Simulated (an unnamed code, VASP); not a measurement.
**Cross-check of BaCo2As2 between VASP and the unnamed code**

Aim: how closely do two programs agree when they are given the same cell, functional and k mesh? The cell comes out of the VASP series on this material, whose earlier steps may have relaxed, scaled or displaced it; both programs get it as it stands.

Calculated with the unnamed code; plane waves, with VASP 6.6.1 beside it; relaxation of cell and atoms at PBEsol with D3(BJ).

## Step 1: The starting structure

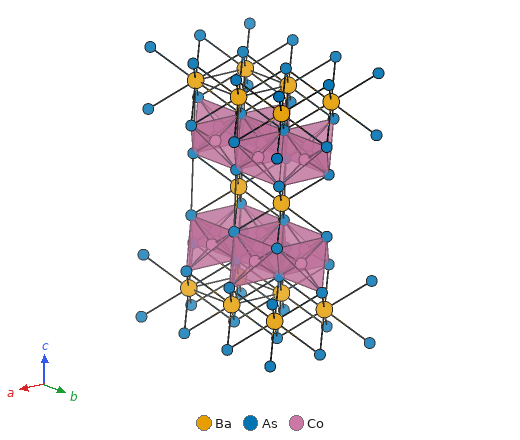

Start, viewed from a free direction; barium orange, arsenic blue, cobalt pink. 1×2×1 cells are drawn. This picture shows the conventional cell, with its axes. Some periodic images of atoms are drawn too.

## Step 2: VASP: relaxation of cell and atoms, PBEsol with D3(BJ)

The relaxed volume is the usual yardstick between codes: its relative difference is about their pressure difference at one cell divided by the bulk modulus.

Lines of VASP's logs that name or quote its potential files are left out.

File INCAR:

```
SYSTEM = BaCo2As2
PREC = Accurate
ENCUT = 450
EDIFF = 1E-06
NELM = 100
ISMEAR = 1
SIGMA = 0.15
LREAL = .FALSE.
ALGO = Normal
GGA = PS
IVDW = 12
NBANDS = 30
ISPIN = 2
MAGMOM = 0 0 0 2 2
LASPH = .TRUE.
LMAXMIX = 4
LORBIT = 11
LWAVE = .FALSE.
LCHARG = .FALSE.
KPAR = 8
IBRION = 2
NSW = 50
ISIF = 3
EDIFFG = -0.006
```

File POSCAR:

```
BaCo2As2
1.0
   -1.8958249491      1.8958249491      6.2977008109
    1.8958249491     -1.8958249491      6.2977008109
    1.8958249491      1.8958249491     -6.2977008109
Ba As Co
1 2 2
Direct
    0.0000000000      0.0000000000      0.0000000000
    0.3506744005      0.3506744005      0.0000000000
    0.6493255995      0.6493255995      0.0000000000
    0.2500000000      0.7500000000      0.5000000000
    0.7500000000      0.2500000000      0.5000000000
```

File KPOINTS:

```
Automatic mesh
0
Gamma
10 10 10
0 0 0
```

Potentials, in the order of the species: Ba_sv, As and Co (PBE family, release 64).

The run is started by

```bash
$ mpirun -np 8 vasp_std
```

Numbers of over 12 decimals in the logs are rounded to 6 here.

What it wrote:

```text
[banner, memory and clock lines left out]
running    8 mpi-ranks, on    1 nodes
 distrk:  each k-point on    1 cores,    8 groups
 distr:  one band on    1 cores,    1 groups

 POSCAR found type information on POSCAR BaAsCo
 POSCAR found :  3 types and       5 ions
|                                                                             |
|           W    W    AA    RRRRR   N    N  II  N    N   GGGG   !!!           |
|           W    W   A  A   R    R  NN   N  II  NN   N  G    G  !!!           |
|           W    W  A    A  R    R  N N  N  II  N N  N  G       !!!           |
|           W WW W  AAAAAA  RRRRR   N  N N  II  N  N N  G  GGG   !            |
|           WW  WW  A    A  R   R   N   NN  II  N   NN  G    G                |
|           W    W  A    A  R    R  N    N  II  N    N   GGGG   !!!           |
|                                                                             |
|     For optimal performance we recommend to set                             |
|       NCORE = 2 up to number-of-cores-per-socket                            |
|     NCORE specifies how many cores store one orbital (NPAR=cpu/NCORE).      |
|     This setting can greatly improve the performance of VASP for DFT.       |
|     The default, NCORE=1 might be grossly inefficient on modern             |
|     multi-core architectures or massively parallel machines. Do your        |
|     Unfortunately you need to use the default for GW and RPA                |
|     calculations (for HF NCORE is supported but not extensively tested      |
|     yet).                                                                   |
|                                                                             |

|                                                                             |
|               ----> ADVICE to this user running VASP <----                  |
|                                                                             |
|     You enforced a specific xc type in the INCAR file but a different       |
|     [... a line on the potential file left out ...]
|     I HOPE YOU KNOW WHAT YOU ARE DOING!                                     |
|                                                                             |

 LDA part: xc-table for (Slater+PW92), standard interpolation
 POSCAR, INCAR and KPOINTS ok, starting setup
 FFT: planning ... GRIDC
 FFT: planning ... GRID_SOFT
 FFT: planning ... GRID
 WAVECAR not read
 entering main loop
       N       E                     dE             d eps       ncg     rms          rms(c)
DAV:   1     0.263277690899E+03    0.26328E+03   -0.14900E+04 12240   0.116E+03
DAV:   2    -0.119532697849E+02   -0.27523E+03   -0.25928E+03 12680   0.282E+02
DAV:   3    -0.338189211398E+02   -0.21866E+02   -0.21151E+02 15084   0.923E+01
DAV:   4    -0.345375908638E+02   -0.71867E+00   -0.71343E+00 17002   0.156E+01
DAV:   5    -0.345562577705E+02   -0.18667E-01   -0.18655E-01 15872   0.232E+00    0.225E+01
DAV:   6    -0.521137357904E+02   -0.17557E+02   -0.10104E+02 15868   0.133E+02    0.418E+01
DAV:   7    -0.312646837975E+02    0.20849E+02   -0.38883E+01 15410   0.955E+01    0.714E+00
DAV:   8    -0.310060966628E+02    0.25859E+00   -0.57585E+00 19150   0.199E+01    0.400E+00
DAV:   9    -0.310074604301E+02   -0.13638E-02   -0.58289E-01 17246   0.635E+00    0.148E+00
DAV:  10    -0.310092181529E+02   -0.17577E-02   -0.63362E-02 17662   0.163E+00    0.805E-01
DAV:  11    -0.310086430442E+02    0.57511E-03   -0.59350E-03 15644   0.566E-01    0.453E-01
DAV:  12    -0.310086499056E+02   -0.68614E-05   -0.13819E-03 16560   0.248E-01    0.223E-01
DAV:  13    -0.310085517328E+02    0.98173E-04   -0.25222E-04 18200   0.156E-01    0.875E-02
DAV:  14    -0.310085564841E+02   -0.47513E-05   -0.34471E-05 17050   0.384E-02    0.587E-02
DAV:  15    -0.310085577438E+02   -0.12597E-05   -0.17314E-05 16658   0.371E-02    0.271E-02
DAV:  16    -0.310085586544E+02   -0.91064E-06   -0.13940E-05 17154   0.288E-02    0.142E-02
DAV:  17    -0.310085629525E+02   -0.42980E-05   -0.82209E-06 13370   0.248E-02    0.113E-02
DAV:  18    -0.310085652063E+02   -0.22539E-05   -0.33595E-06  9004   0.152E-02    0.112E-02
DAV:  19    -0.310085700856E+02   -0.48793E-05   -0.30793E-05 16400   0.468E-02    0.788E-03
DAV:  20    -0.310085721492E+02   -0.20637E-05   -0.15495E-05 14842   0.305E-02    0.466E-03
DAV:  21    -0.310085731688E+02   -0.10195E-05   -0.10622E-05 11778   0.270E-02    0.263E-03
DAV:  22    -0.310085735258E+02   -0.35705E-06   -0.46410E-06  9428   0.170E-02
   1 F= -.33118393E+02 E0= -.33117177E+02  d E =-.331184E+02  mag=     0.1929
[... from here on, the cycles between the ionic steps are left out ...]
   2 F= -.33119012E+02 E0= -.33117741E+02  d E =-.619069E-03  mag=     0.0960
   3 F= -.33119051E+02 E0= -.33117776E+02  d E =-.657980E-03  mag=     0.0967
   4 F= -.33119592E+02 E0= -.33118322E+02  d E =-.541273E-03  mag=    -0.0007
   5 F= -.33119604E+02 E0= -.33118338E+02  d E =-.552575E-03  mag=    -0.0006
   6 F= -.33119634E+02 E0= -.33118369E+02  d E =-.297610E-04  mag=    -0.0004
   7 F= -.33119640E+02 E0= -.33118376E+02  d E =-.362886E-04  mag=    -0.0003
   8 F= -.33119640E+02 E0= -.33118375E+02  d E =-.359056E-04  mag=    -0.0003
   9 F= -.33119664E+02 E0= -.33118397E+02  d E =-.238931E-04  mag=    -0.0002
  10 F= -.33119667E+02 E0= -.33118401E+02  d E =-.277889E-04  mag=    -0.0002
 curvature:  -1.04 expect dE=-0.330E-04 dE for cont linesearch -0.679E-07
 trial: gam=-0.03072 g(F)=  0.160E-04 g(S)=  0.157E-04 ort = 0.344E-05 (trialstep = 0.623E+00)
 search vector abs. value=  0.317E-04
 bond charge predicted
       N       E                     dE             d eps       ncg     rms          rms(c)
DAV:   1    -0.310062433771E+02   -0.61080E-03   -0.72573E-04 13986   0.242E-01    0.588E-02
DAV:   2    -0.310064574454E+02   -0.21407E-03   -0.10801E-03 15940   0.403E-01    0.140E-01
DAV:   3    -0.310062049919E+02    0.25245E-03   -0.62636E-04 15746   0.318E-01    0.133E-02
DAV:   4    -0.310062035401E+02    0.14518E-05   -0.23758E-05 13792   0.231E-02    0.728E-03
DAV:   5    -0.310062028729E+02    0.66719E-06   -0.10453E-06  7934   0.129E-02
  11 F= -.33119679E+02 E0= -.33118413E+02  d E =-.117804E-04  mag=    -0.0001
 trial-energy change:   -0.000012  1 .order   -0.000014   -0.000020   -0.000009
 step:   1.1632(harm=  1.1632)  dis= 0.00077  next Energy=   -33.119686 (dE=-0.184E-04)
 reached required accuracy - stopping structural energy minimisation
```

OUTCAR, selected parts (step 2):

```text
ion  position               nearest neighbor table
   1  0.000  0.000  0.000-   3 3.28   3 3.28   3 3.28   2 3.28   3 3.28   2 3.28   2 3.28   2 3.28
                             4 3.68   4 3.68   5 3.68   5 3.68   5 3.68   4 3.68   4 3.68   5 3.68
   2  0.351  0.351  0.000-   4 2.28   5 2.28   4 2.28   5 2.28   1 3.28   1 3.28   1 3.28   1 3.28

  LATTYP: Found a body centered tetragonal cell.
 ALAT       =     3.7916498982
 C/A-ratio  =     3.3218788548

 Subroutine GETGRP returns: Found 16 space group operations
 (whereof 16 operations were pure point group operations)

The static configuration has the point symmetry D_4h.

 Found    102 irreducible k-points:

   k-points           NKPTS =    102   k-points in BZ     NKDIM =    102   number of bands    NBANDS=     30

   dimension x,y,z NGX =    48 NGY =   48 NGZ =   48
   dimension x,y,z NGXF=    96 NGYF=   96 NGZF=   96

   ENCUT  =  450.0 eV  33.07 Ry    5.75 a.u.  11.84 11.84 11.84*2*pi/ulx,y,z

   NELECT =      38.0000    total number of electrons

 k-points in reciprocal lattice and weights: Automatic mesh
   0.00000000  0.00000000  0.00000000       0.001
   0.10000000  0.00000000 -0.00000000       0.008
   0.20000000  0.00000000 -0.00000000       0.008
   0.30000000  0.00000000  0.00000000       0.008
   0.40000000  0.00000000 -0.00000000       0.008
   0.50000000  0.00000000 -0.00000000       0.004
   0.10000000  0.10000000 -0.00000000       0.008
   0.20000000  0.10000000  0.00000000       0.016
   0.30000000  0.10000000 -0.00000000       0.016
[...]
-0.40000000 -0.40000000  0.40000000       0.002
   0.50000000  0.50000000  0.50000000       0.001

 Edisp (eV)   -2.11404

 average (electrostatic) potential at core
       1 -33.0690       2 -47.7745       3 -47.7745       4 -81.6584       5 -81.6584

 E-fermi :   6.6790

 spin component 1
 k-point     1 :       0.0000    0.0000    0.0000
  band No.  band energies     occupation
    ...
     16       5.8392      1.00000
     17       5.9988      1.00000
     18       5.9988      1.00000
     19       6.4639      1.03046
     20       6.6636      0.58663
     21       8.8342     -0.00000
     22       9.1711     -0.00000
     23       9.1711     -0.00000
     24      10.1277      0.00000
     25      10.4376      0.00000
    ...

 k-point     2 :       0.1000    0.0000   -0.0000
  band No.  band energies     occupation
    ...
     15       5.2035      1.00000
     16       5.7844      1.00000
     17       5.8622      1.00000
     18       5.8926      1.00000
     19       6.5852      0.93120
     20       6.7437      0.17006
     21       8.6062     -0.00000
     22       8.8904     -0.00000
     23       8.9601     -0.00000
     24      10.2301      0.00000
    ...

 k-point     3 :       0.2000    0.0000   -0.0000
  band No.  band energies     occupation
    ...
     14       5.0992      1.00000
     15       5.2083      1.00000
     16       5.6223      1.00000
     17       5.6329      1.00000
     18       5.6643      1.00000
     19       6.6804      0.49233
     20       6.8711     -0.03501
     21       8.3014     -0.00000
     22       8.5120     -0.00000
     23       8.8954     -0.00000
    ...

 k-point     4 :       0.3000    0.0000    0.0000
  band No.  band energies     occupation
    ...
     15       5.2764      1.00000
     16       5.3753      1.00000
     17       5.3847      1.00000
     18       5.4653      1.00000
     19       6.4801      1.03408
     20       7.2324     -0.00000
     21       8.0072     -0.00000
     22       8.1310     -0.00000
     23       9.1483     -0.00000
     24      10.3955      0.00000
    ...

 k-point     5 :       0.4000    0.0000   -0.0000
  band No.  band energies     occupation
    ...
     15       5.0457      1.00000
     16       5.1268      1.00000
     17       5.2176      1.00000
     18       5.3339      1.00000
     19       6.6138      0.83212
     20       7.3861     -0.00000
     21       7.6724     -0.00000
     22       8.1733     -0.00000
     23       8.9032     -0.00000
     24      10.2717      0.00000
    ...

 k-point     6 :       0.5000    0.0000   -0.0000
  band No.  band energies     occupation
    ...
     14       4.7171      1.00000
     15       4.9426      1.00000
     16       4.9647      1.00000
     17       5.1978      1.00000
     18       5.2329      1.00000
     19       6.8890     -0.03178
     20       7.3537     -0.00000
     21       7.3850     -0.00000
     22       8.3831     -0.00000
     23       8.7144     -0.00000
    ...

 Edisp (eV)   -2.11348

  Total      -0.00297    -0.00297     0.02966     0.00000     0.00000     0.00000
  in kB      -0.05268    -0.05268     0.52565     0.00000     0.00000     0.00000
  external pressure =        0.14 kB  Pullay stress =        0.00 kB

  energy-cutoff  :      450.00
  volume of cell :       90.41
      direct lattice vectors                 reciprocal lattice vectors
    -1.892584473  1.892584473  6.309994142     0.000000000  0.264189000  0.079239376
     1.892584473 -1.892584473  6.309994142     0.264189000  0.000000000  0.079239376
     1.892584473  1.892584473 -6.309994142     0.264189000  0.264189000  0.000000000

 POSITION                                       TOTAL-FORCE (eV/Angst)
 -----------------------------------------------------------------------------------
      0.00000      0.00000     12.61999        -0.000000     -0.000000      0.000000
      0.00000      0.00000      4.43476        -0.000000     -0.000000      0.003265
      0.00000      0.00000      8.18522         0.000000      0.000000     -0.003265
      1.89258      0.00000      3.15500        -0.000000     -0.000000     -0.000000
      0.00000      1.89258      3.15500        -0.000000     -0.000000      0.000000
 -----------------------------------------------------------------------------------
    total drift:                                0.000000     -0.000000      0.000000

  FREE ENERGIE OF THE ION-ELECTRON SYSTEM (eV)
  ---------------------------------------------------
  free  energy   TOTEN  =       -33.1196792451 eV

  energy  without entropy=      -33.1158792096  energy(sigma->0) =      -33.11841257

 reached required accuracy - stopping structural energy minimisation

 total charge
# of ion       s       p       d       tot
------------------------------------------
    1        2.014   5.570   0.455   8.038
    2        1.217   1.596   0.090   2.903
    3        1.217   1.596   0.090   2.903
    4        0.438   0.535   7.480   8.453
    5        0.438   0.535   7.480   8.453
--------------------------------------------------
tot          5.324   9.832  15.594  30.750

 magnetization (x)
# of ion       s       p       d       tot
------------------------------------------
    1       -0.000   0.000  -0.000  -0.000
    2       -0.000  -0.000   0.000  -0.000
    3       -0.000  -0.000   0.000  -0.000
    4       -0.000  -0.000  -0.000  -0.000
    5       -0.000  -0.000  -0.000  -0.000
--------------------------------------------------
tot         -0.000  -0.000  -0.000  -0.000

[... 6 further parts left out ...]
```

CONTCAR:

```
BaCo2As2
   1.00000000000000
    -1.8925844726747441    1.8925844726747441    6.3099941415111633
     1.8925844726747441   -1.8925844726747441    6.3099941415111633
     1.8925844726747441    1.8925844726747441   -6.3099941415111633
  Ba              As              Co
     1     2     2
Direct
     1.0000000000000000    1.0000000000000000    0.0000000000000000
     0.3514079733675912    0.3514079733675912    0.0000000000000000
     0.6485920266324088    0.6485920266324088    0.0000000000000000
     0.2500000000000000    0.7500000000000000    0.5000000000000000
     0.7500000000000000    0.2500000000000000    0.5000000000000000
```

(Part 1 of 2 ends here.)

[Lines on the potential files, build, host, timing and source positions are cut from VASP's logs without a mark.]

[Logs are printed without paths, hosts, clocks, repeated set-up lines and the standing remarks that a program may print on its own settings, such as how far it seeks lower states.]

[Hosts, paths, dates, database ids (printed as entryN), source tags and the programs' standing remarks are cut or masked in the printed files.]
